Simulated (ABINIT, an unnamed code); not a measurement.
# How the form of the self-energy moves the gap of Al2O3 (Corundum)

Wanted: the gap of Al2O3 (Corundum) under several approximations, with cost.

Method: PBE and many-body steps on it, plane waves, in ABINIT 10.8.3.

**Experimental background.**

- Gap 8.7 eV: optical band gap of host from absorption; optical absorption, quoted from earlier work; bulk crystal (high-purity reference sample) (quoted in “Multi-petahertz electron interference in Cr:Al2O3 solid-state material”, 2018, pmc:5906618).

Most raw output is cut from this account.

### 1. Set-up

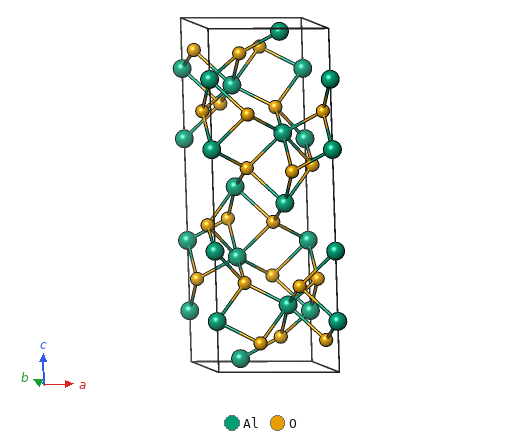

The starting structure, seen slightly off an axis (aluminium teal, oxygen orange). This picture shows the conventional cell, with its axes. Some periodic images of atoms are drawn too.

The cell and positions come from the Crystallography Open Database and are kept as given unless a step says otherwise.

### 2. Empty states on the mesh, 2×2×2 mesh, 178 bands

This step: ABINIT 10.8.3; DFT, PBE, plane waves, norm-conserving pseudopotentials.

The sums over transitions need many empty states on a uniform mesh; this step solves for them.

Contents of run.abi:

```
acell 3*1.0 Angstrom
rprim 
  2.380249999995 1.374237978213 4.331866666707
  -2.380249999995 1.374237978213 4.331866666707
  -0.000000000000 -2.748475956495 4.331866666685
ntypat 2
znucl 13 8
natom 10
typat 1 1 1 1 2 2 2 2 2 2
xred 
  0.352160000000 0.352160000000 0.352160000000
  0.147840000000 0.147840000000 0.147840000000
  0.647840000000 0.647840000000 0.647840000000
  0.852160000000 0.852160000000 0.852160000000
  0.556680000000 0.943320000000 0.250000000000
  0.250000000000 0.556680000000 0.943320000000
  0.943320000000 0.250000000000 0.556680000000
  0.443320000000 0.056680000000 0.750000000000
  0.750000000000 0.443320000000 0.056680000000
  0.056680000000 0.750000000000 0.443320000000
pp_dirpath "pseudos"
pseudos "Al.upf, O.upf"
ecut 36
ngkpt 2 2 2
nshiftk 1
shiftk 0 0 0
kptopt 1
chksymbreak 0
iscf -2
irdden 1
istwfk *1
nband 178
nbdbuf 16
tolwfr 1e-09
nstep 60
prtvol 0
indata_prefix "in"
outdata_prefix "out"
tmpdata_prefix "tmp"
```

On the command line:

```bash
$ OMP_NUM_THREADS=1 mpirun -n 4 abinit run.abi > log
```

Elapsed: 44 s, on 4 MPI ranks of Arm Neoverse V2, shared host; peak memory 0.41 GiB.

This step gave:

| Quantity | Value |
| --- | --- |
| gap | 6.266 eV |
| k of the valence top | 0, 0, 0 |
| k of the conduction bottom | 0, 0, 0 |
| least direct gap | 6.266 eV |
| k points computed | 4 |
| lowest point of the top converged band, above the valence top | 69.1624 eV |

On this mesh the gap is 6.266 eV.

The density comes from a self-consistent run that is not shown.

### 3. Screening, 2×2×2 mesh, 80 bands, screening to 114.3 eV

The RPA dielectric matrix is built and inverted for each q.

This step: RPA screening on PBE, plane waves, norm-conserving pseudopotentials.

Edit run.abi of step 2 so:

```diff
@@ -28,10 +28,11 @@
 chksymbreak 0
-iscf -2
-irdden 1
 istwfk *1
-nband 178
-nbdbuf 16
-tolwfr 1e-09
-nstep 60
-prtvol 0
+occopt 1
+irdwfk 1
+optdriver 3
+nband 80
+ecuteps 4.2
+inclvkb 2
+awtr 1
+symchi 1
 indata_prefix "in"
```

Wall time 15 s (4 MPI ranks); peak memory 0.9 GiB.

Numbers from this step:

```
ε∞ with local fields, on this mesh, along the program's q direction : 3.098
the same without local fields                                       : 3.286
plasma frequency                                                    : 27.90 eV
plane waves in the screening matrix                                 : 235
```

Local fields lower ε∞ by 6 %. On a Γ-centred mesh this coarse the value itself is usually too large, while a short band sum pulls it down.

### 4. G0W0, Godby-Needs plasmon pole

The self-energy is evaluated for the states that the input lists, and the levels follow from it, in one-shot runs by the linearised quasiparticle equation.

This step: G0W0 on PBE, plane waves, norm-conserving pseudopotentials.

Edit run.abi of step 3 so:

```diff
@@ -31,8 +31,15 @@
 irdwfk 1
-optdriver 3
+optdriver 4
 nband 80
+gwcalctyp 0
+ecutsigx 36
+symsigma 1
+nkptgw 1
+kptgw 
+  0.0000000000 0.0000000000 0.0000000000
+bdgw 
+  22 26
 ecuteps 4.2
-inclvkb 2
-awtr 1
-symchi 1
+irdscr 1
+ppmodel 1
 indata_prefix "in"
```

Run time: 3.3 s. Hardware: 4 MPI ranks; peak memory 0.66 GiB.

This step gave:

* G0W0 gap on the points computed: 8.379 eV
* starting gap on the mesh: 6.266 eV
* k of the valence top: 0, 0, 0
* k of the conduction bottom: 0, 0, 0
* Z at the valence top: 0.825
* Z at the conduction bottom: 0.861
* least direct G0W0 gap on the computed points: 8.379 eV

The gap on the mesh goes from 6.27 eV to 8.38 eV, a correction of +2.11 eV.

### 5. G0W0, Hybertsen-Louie plasmon pole

Edit run.abi of step 4 so:

```diff
@@ -43,3 +43,3 @@
 irdscr 1
-ppmodel 1
+ppmodel 2
 indata_prefix "in"
```

The job ended after 3.3 s (4 MPI ranks; peak memory 0.65 GiB).

Numbers from this step:

```
G0W0 gap on the points computed              : 8.48 eV
starting gap on the mesh                     : 6.266 eV
k of the valence top                         : 0, 0, 0
k of the conduction bottom                   : 0, 0, 0
Z at the valence top                         : 0.876
Z at the conduction bottom                   : 0.895
least direct G0W0 gap on the computed points : 8.48 eV
```

Against G0W0 in ABINIT (2×2×2 mesh, 80 bands, screening to 114.3 eV, Godby-Needs plasmon pole), the gap moves by +0.101 eV.

### 6. G0W0, von der Linden-Horsch plasmon pole

Edit run.abi of step 5 so:

```diff
@@ -43,3 +43,3 @@
 irdscr 1
-ppmodel 2
+ppmodel 3
 indata_prefix "in"
```

It took 3 s on 4 MPI ranks; peak memory 0.2 GiB.

This step gave:

| Property | Result |
| --- | --- |
| G0W0 gap on the points computed | 8.400 eV |
| starting gap on the mesh | 6.266 eV |
| k of the valence top | 0, 0, 0 |
| k of the conduction bottom | 0, 0, 0 |
| least direct G0W0 gap on the computed points | 8.400 eV |

Against G0W0 in ABINIT (2×2×2 mesh, 80 bands, screening to 114.3 eV, Godby-Needs plasmon pole), the gap moves by +0.021 eV.

### 7. One-shot Hartree-Fock

This step: one-shot Hartree-Fock on PBE, plane waves, norm-conserving pseudopotentials.

Edit run.abi of step 6 so:

```diff
@@ -32,4 +32,4 @@
 optdriver 4
-nband 80
-gwcalctyp 0
+nband 28
+gwcalctyp 5
 ecutsigx 36
@@ -41,5 +41,4 @@
   22 26
-ecuteps 4.2
-irdscr 1
-ppmodel 3
+ixc_sigma 40
+fftgw 31
 indata_prefix "in"
```

Run time: 2.3 s. Hardware: 4 MPI ranks; peak memory 0.18 GiB.

This step gave:

```
quasiparticle gap on the points computed              : 16.22 eV
starting gap on the mesh                              : 6.266 eV
k of the valence top                                  : 0, 0, 0
k of the conduction bottom                            : 0, 0, 0
least direct quasiparticle gap on the computed points : 16.22 eV
```

Against G0W0 in ABINIT (2×2×2 mesh, 80 bands, screening to 114.3 eV, Godby-Needs plasmon pole), the gap moves by +7.839 eV.

### 8. Screening, 2×2×2 mesh, 80 bands, screening to 114.3 eV

This step: RPA screening on PBE, plane waves, norm-conserving pseudopotentials.

Edit run.abi of step 7 so:

```diff
@@ -31,14 +31,14 @@
 irdwfk 1
-optdriver 4
-nband 28
-gwcalctyp 5
-ecutsigx 36
-symsigma 1
-nkptgw 1
-kptgw 
-  0.0000000000 0.0000000000 0.0000000000
-bdgw 
-  22 26
-ixc_sigma 40
-fftgw 31
+optdriver 3
+nband 80
+ecuteps 4.2
+inclvkb 2
+awtr 1
+symchi 1
+gwcalctyp 2
+nfreqre 16
+freqremax 40 eV
+nfreqim 8
+spmeth 1
+nomegasf 120
 indata_prefix "in"
```

Wall time 18 s (4 MPI ranks); peak memory 1.3 GiB; 71 s of CPU time.

Numbers from this step:

| Item | Value |
| --- | --- |
| ε∞ with local fields, on this mesh, along the program's q direction | 3.119 |
| the same without local fields | 3.308 |
| plasma frequency | 27.90 eV |
| plane waves in the screening matrix | 235 |

### 9. G0W0, contour deformation

This step: G0W0 on PBE, plane waves, norm-conserving pseudopotentials.

Edit run.abi of step 8 so:

```diff
@@ -31,14 +31,14 @@
 irdwfk 1
-optdriver 3
+optdriver 4
 nband 80
+gwcalctyp 2
+ecutsigx 36
+symsigma 1
+nkptgw 1
+kptgw 
+  0.0000000000 0.0000000000 0.0000000000
+bdgw 
+  22 26
 ecuteps 4.2
-inclvkb 2
-awtr 1
-symchi 1
-gwcalctyp 2
-nfreqre 16
-freqremax 40 eV
-nfreqim 8
-spmeth 1
-nomegasf 120
+irdscr 1
 indata_prefix "in"
```

Run time: 3.1 s. Hardware: 4 MPI ranks; peak memory 0.55 GiB; 12 s of CPU time.

Numbers from this step:

* G0W0 gap on the points computed: 8.391 eV
* starting gap on the mesh: 6.266 eV
* k of the valence top: 0, 0, 0
* k of the conduction bottom: 0, 0, 0
* least direct G0W0 gap on the computed points: 8.391 eV

Against G0W0 in ABINIT (2×2×2 mesh, 80 bands, screening to 114.3 eV, Godby-Needs plasmon pole), the gap moves by +0.012 eV.

### 10. The runs together

Times are wall times on 4 MPI ranks of Arm Neoverse V2, shared host, good to a factor of about two. A run's time includes the screening step that it read.

| run | mesh | bands | screening cutoff (eV) | DFT gap (eV) | gap on the mesh (eV) | direct (eV) | ε∞ used | time |
| --- | --- | --- | --- | --- | --- | --- | --- | --- |
| G0W0, Godby-Needs plasmon pole | 2×2×2 | 80 | 114.3 | 6.266 | 8.379 | 8.379 | 3.10 | 18 s |
| G0W0, Hybertsen-Louie plasmon pole | 2×2×2 | 80 | 114.3 | 6.266 | 8.480 | 8.480 | 3.10 | 18 s |
| G0W0, von der Linden-Horsch plasmon pole | 2×2×2 | 80 | 114.3 | 6.266 | 8.400 | 8.400 | 3.10 | 18 s |
| one-shot Hartree-Fock | 2×2×2 | - | - | 6.266 | 16.218 | 16.218 | - | 2.3 s |
| G0W0, contour deformation | 2×2×2 | 80 | 114.3 | 6.266 | 8.391 | 8.391 | 3.12 | 21 s |

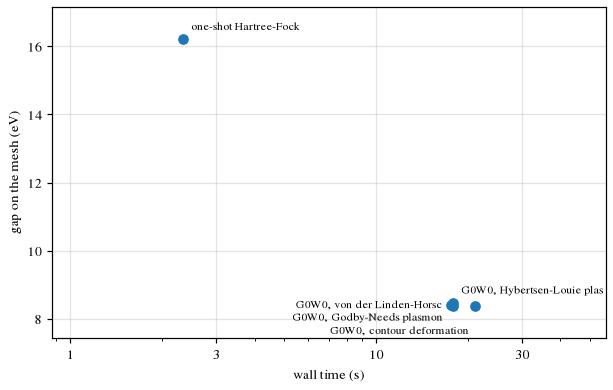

Result against wall time.

### 11. Summary of results

```yaml
g0w0_godby_needs_plasmon_pole: 8.379 eV
g0w0_hybertsen_louie_plasmon_pole: 8.480 eV
g0w0_von_der_linden_horsch_plasmon_pole: 8.400 eV
one_shot_hartree_fock: 16.218 eV
g0w0_contour_deformation: 8.391 eV
known_limits: not at the basis limit; coarse k mesh
```

In words: G0W0, Hybertsen-Louie plasmon pole: +0.101 eV against G0W0, Godby-Needs plasmon pole. G0W0, von der Linden-Horsch plasmon pole: +0.021 eV against G0W0, Godby-Needs plasmon pole. One-shot Hartree-Fock: +7.839 eV against G0W0, Godby-Needs plasmon pole. G0W0, contour deformation: +0.012 eV against G0W0, Godby-Needs plasmon pole. Bare exchange alone opens the gap to 16.22 eV; against G0W0, correlation takes back 7.84 eV. Against experiment, by G0W0, Godby-Needs plasmon pole: the gap of 8.38 eV lies −0.32 eV from the measured 8.7 eV (optical, quoted 2018). An exciton line or allowed optical edge lies below the quasiparticle gap by the binding energy; a forbidden edge can push the onset above it. These are gaps on the mesh, at modest bands and cutoff. The calculation has static nuclei and no excitons; a measured gap holds zero-point and thermal motion, which mostly lowers it. Bands and cutoff are finite, so the gap is not at the basis limit. The miss can reach some tenths of an eV and take either sign; the mesh is an error of its own. In the G0W0 runs levels were corrected at 1 k point alone, so a gap called «on the mesh» is the least over those, and an edge elsewhere would be missed. The 2×2×2 mesh is coarse for this cell, which bears on the long-range parts of exchange and screening.

[Paths, hosts, dates, memory and timing lines, banners, echoed tables and standing remarks are left out of the program output.]

[Logs are printed without paths, hosts, clocks, repeated set-up lines and the standing remarks that a program may print on its own settings, such as how far it seeks lower states.]

[Runs of the session that timed out or met a known fault of the program may be left out.]

[Hosts, paths, dates, database ids (printed as entryN), source tags and the programs' standing remarks are cut or masked in the printed files.]

[G0W0 gaps are taken among the corrected bands and points alone; a level outside them can change the order at an edge.]

[Where the unnamed code stands beside ABINIT at settings called matched, ABINIT's density can come from a denser mesh and the files from another edition; pairs whose starting gaps differed by over 0.03 eV were left out, so agreement reads better than it is.]
